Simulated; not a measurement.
Sb

Input

```
crystal:
  lattice:
    - [2.1542, 1.2437279499, 3.758]
    - [-2.1542, 1.2437279499, 3.758]
    - [0.0, -2.4874558998, 3.758]
  atoms:
    - { symbol: Sb, position: [0.76651, 0.76651, 0.76651] }
    - { symbol: Sb, position: [0.23349, 0.23349, 0.23349] }
hamiltonian:
  xc: blyp
  pseudopotentials: { kind: paw_fr }
  dispersion: d3bj
magnetization:
  noncollinear: true
  spin_orbit: true
kpoints:
  mp_grid: { grid: [6, 6, 6] }
scf:
  occupations: { method: fermi_dirac, width: 0.05 }
output:
  forces: true
  stress: true
  eigenvalues: true
  write_density: true
  write_potential: true
  elf: true
  volumetric_format: npy
relax:
  f_tol: 0.01
  max_steps: 40
  cell: { stress_tol: 0.05 }
```

Launched as:

```sh
dft run input.yaml --threads 2 --pin off --max-ram 5632MiB --backend cpu --events-out ev --progress --plain --runs-dir out
```

Below, planes, directions and counts refer to the conventional cell (a = 4.34 Å, b = 4.34 Å, c = 11.27 Å, α = 90.00°, β = 90.00°, γ = 120.00°).

The fields are those of the relaxed geometry.

Space group R-3m.

Method: Kohn-Sham DFT of a periodic cell, BLYP with D3(BJ), spin-orbit coupling, built-in PAW.

**What can the converged valence pseudo-density and electron localisation function tell about the bonding?**

Sb–Sb (2.92 Å): ρ at the midpoint is about 0.34 e/Å³; the ELF peaks at about 0.65 between the atoms.

**Metal or insulator at this level of theory?**

It is gapless in this calculation (a metal or semimetal).

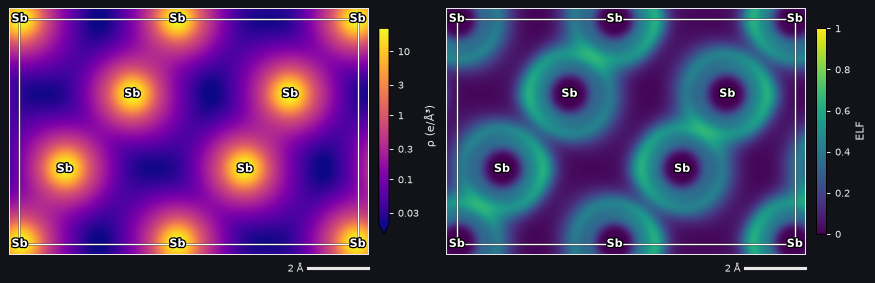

Computed valence pseudo-density and electron localisation function on the (110) plane of the conventional cell, in this order. 

Run time: the BLYP+D3(BJ) cell relaxation with spin-orbit coupling behind this (2 atoms in its input) took 35 s of wall time on 2 threads of Intel Xeon at 2.7 GHz, with a peak memory of 0.56 GiB. The host was shared, so the time is rough. The program was a development build.
